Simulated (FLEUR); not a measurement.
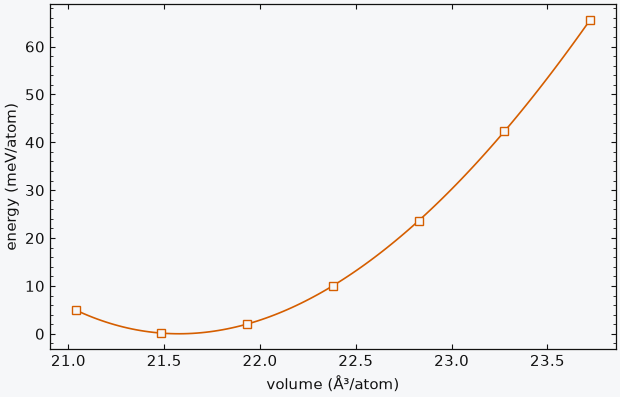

Plotted: energy against volume for Hf, space group P6_3/mmc (No. 194).

Cell as given: a = 3.197 Å, b = 3.197 Å, c = 5.058 Å, α = 90.00°, β = 90.00°, γ = 120.00°; 2 atoms.

Method: all-electron LAPW DFT, no spin polarisation; energies at scaled volumes of the given cell, shape and fractions fixed, counted from the fit's minimum, third-order Birch-Murnaghan fit (FLEUR MaX-R8.1 (later development tree)). Level: PBEsol.

| setting | value |
| --- | --- |
| k mesh | 10×10×5 |
| occupations | Fermi–Dirac |
| smearing width | 0.05 eV |
| potentials | all electron |
| program settings | basis FLAPW, kmax 4.1 1/bohr |

### Give the fitted equation-of-state parameters.

A third-order Birch–Murnaghan fit gives V0 = 21.58 Å³/atom, B0 = 114 GPa and B′ = 3.5.

Limits of the calculation: shape and atomic fractions are frozen while scaling, which makes layered, chain and framework solids too stiff.
